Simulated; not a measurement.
# Neighbours in YHg, shell by shell

YHg (space group Pm3̄m, No. 221); a = 3.666 Å. The picture shows the structure after relaxing cell and atoms with PBEsol.

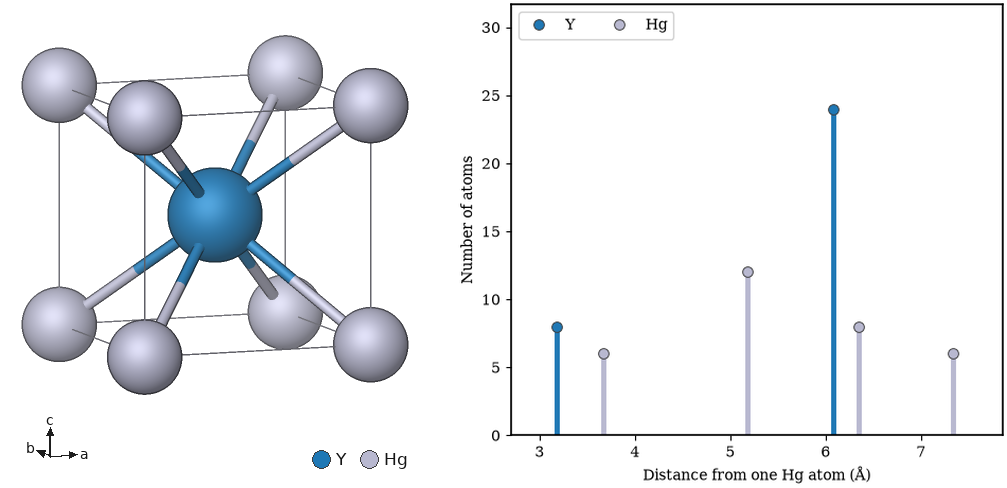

Counting outward from one Hg, the atoms come in shells: 8 Y at 3.17 Å, 6 Hg at 3.67 Å, 12 Hg at 5.18 Å and 24 Y at 6.08 Å. A pair distribution function has its peaks at these distances, each broadened by the atoms' motion. The nearest other Hg atoms lie 3.67 Å away, 1.15 times as far as the first shell.

| distance (Å) | element | atoms |
| --- | --- | --- |
| 3.175 | Y | 8 |
| 3.666 | Hg | 6 |
| 5.184 | Hg | 12 |
| 6.079 | Y | 24 |
| 6.349 | Hg | 8 |
| 7.332 | Hg | 6 |

Run time: 5.5 s on 4 threads of Arm Neoverse V1, shared host (cell relaxation, PBEsol, YHg, 2 atoms, k-mesh 12×12×12, cutoff 420 eV).
